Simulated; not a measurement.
## Single-point calculation, with input and output: C₂H₄AlF

System: C₂H₄AlF.
Method: RKS r2SCAN-D4/def2-TZVPP.

The geometry comes from this level: PBE0-D4/def2-TZVP.

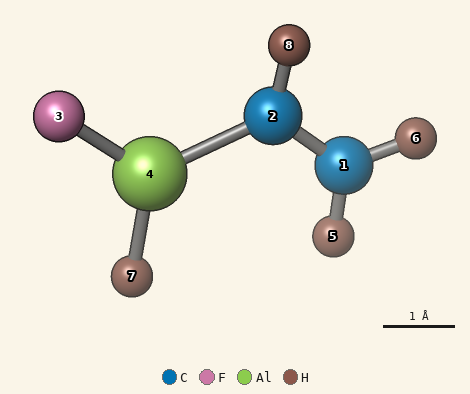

**Figure 1.** The structure (ball-and-stick view, seen at a tilt; atoms are numbered from 1 in the order of the input). Sticks mark near contacts. Bond lengths as drawn: Al–C 1.93 Å, Al–F 1.65 Å, Al–H 1.58 Å, C–C 1.34 Å and C–H 1.09 Å.

The input:
```yaml
crystal:
  periodic: [false, false, false]
  atoms:
    - {symbol: C, position_ang: [0.589311, 1.029737, 0.834733]}
    - {symbol: C, position_ang: [0.246185, -0.240560, 0.604178]}
    - {symbol: F, position_ang: [-1.084921, -2.195696, -1.412160]}
    - {symbol: Al, position_ang: [-0.632845, -0.646492, -1.060485]}
    - {symbol: H, position_ang: [0.384791, 1.820369, 0.114221]}
    - {symbol: H, position_ang: [1.089202, 1.352878, 1.746018]}
    - {symbol: H, position_ang: [-0.945384, 0.472765, -2.127487]}
    - {symbol: H, position_ang: [0.484568, -0.973245, 1.373256]}
basis:
  gaussian: {orbitals: def2-TZVPP}
hamiltonian: {xc: r2scan, dispersion: d4}
```

Launch command:
```bash
dft run in.yaml --threads 2 --pin off --events-out ev --progress --plain --max-ram 4352MiB
```

The program's output:
```
Functional definition: r2SCAN
  name "r2SCAN"
  cite "Furness, Kaplan, Ning, Perdew & Sun, J. Phys. Chem. Lett. 11, 8208 (2020) doi:10.1021/acs.jpclett.0c02405"
  cite "Furness, Kaplan, Ning, Perdew & Sun, J. Phys. Chem. Lett. 11, 9248 (2020) doi:10.1021/acs.jpclett.0c03077"
  parent r2scan
  parameter k0 = 0.174
  parameter k1 = 0.065
  parameter a1 = 4.9479
  exchange = r2scan_x(k0 = k0, k1 = k1, a1 = a1)
  correlation = r2scan_c
1021 factors; their error is unknown
mean field evaluation 1: about -11443.6876 eV, gradient 6.7e1 eV
mean field evaluation 2: about -11426.6219 eV, gradient 1.1e2 eV
mean field evaluation 4: about -11453.1502 eV, gradient 9.1e0 eV
mean field evaluation 8: about -11453.3400 eV, gradient 2.5e-1 eV
mean field evaluation 16: about -11453.3227 eV, gradient 9.3e-5 eV
mean field -11453.32268973 eV, -420.9018455067 hartree, gradient 2.6e-5 eV, S^2 0.000000; 0 other end points of the search recorded, 0 dependent functions left out
reference -11453.32270243 eV, -420.9018459732 hartree; 19, 19 occupied and 172, 172 virtual orbitals, 1021 factors
Total energy: -11453.35260106 eV, -420.9029447276 hartree
```

Results in brief:

| quantity | value |
| --- | --- |
| outcome | converged |
| total energy | −11453.3526 eV |
| mean-field energy | −11453.3227 eV |
| dispersion energy | −0.0299 eV |
| SCF solution under orbital rotations | stable |
| hardware | 2 threads of Arm Neoverse V1, 23 GiB of memory available, shared host |
| wall time | 4.3 s (CPU time 8.1 s) |
| peak memory | 0.21 GiB |
